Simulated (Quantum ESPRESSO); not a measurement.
# Sr: Eliashberg function

Strontium (Sr, space group Fm3̄m, No. 225), with a = 5.988 Å. Computed with PBE in Quantum ESPRESSO: phonons by linear response on 4 × 4 × 4 wavevectors, at the computed lattice constants.

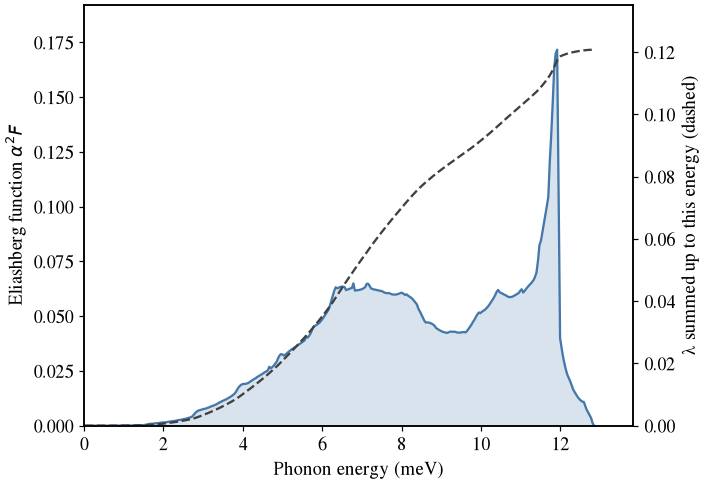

α²F counts the phonons at each energy, weighted by how strongly they scatter electrons at the Fermi level; λ is twice the integral of α²F(ω)/ω. The dashed line ends at λ = 0.12. Half of it comes from phonons under 7.4 meV, although α²F peaks at 11.9 meV: each phonon counts with one over its energy. The logarithmic mean of the phonon energies, weighted by the coupling, is 7.0 meV.

Measured cost of this study's runs, whether or not they are used above (PBE, Sr, 1 atom, k-mesh 12×12×12, cutoff 56 Ry, q-mesh 4×4×4), on shared hosts:

| program | run | hardware | wall time |
| --- | --- | --- | --- |
| Quantum ESPRESSO's ph.x | phonons by linear response | 4 MPI ranks of Intel Xeon at 2.70GHz | 36 min |
| Quantum ESPRESSO's matdyn.x | phonon density of states, Eliashberg function | 1 thread of Intel Xeon at 2.70GHz | 7.1 s |

Each time is that of one step. Some steps read the files of earlier runs, which need not all be listed here.

[This study's Quantum ESPRESSO runs used version 7.5.]
